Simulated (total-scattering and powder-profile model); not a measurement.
# Cu: how vibrations blur the distances

Copper (Cu) (space group Fm3̄m, No. 225), a = 3.615 Å. G(r) was computed for X-rays from the same positions with three strengths of thermal motion, and cut at Q = 22 Å⁻¹.

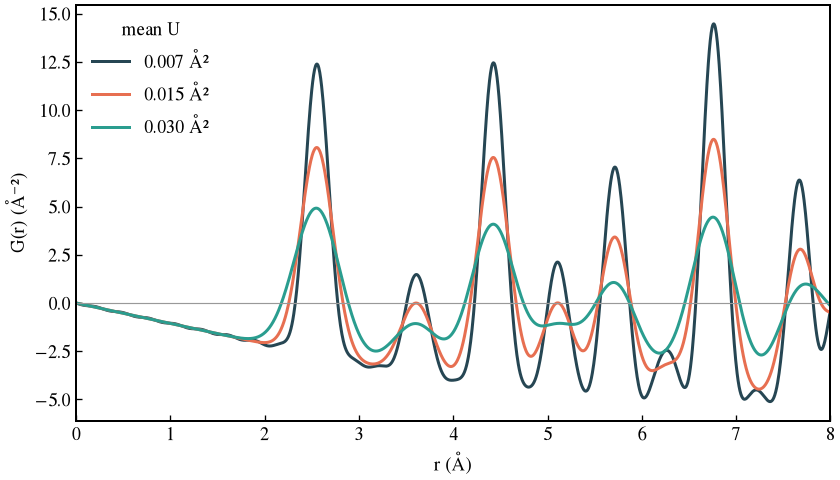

The highest peak shown, at 6.76 Å, sinks from 14.5 to 4.4 Å⁻² as the mean square displacement of the atoms (along one direction) goes from 0.007 to 0.030 Å². A pair's distance spreads by the displacements of both atoms, so its peak has the variance Uᵢ + Uⱼ; the number of pairs, and with it the area, stays. In this model the atoms move independently. Real neighbours move partly together, which keeps the first peaks sharper.
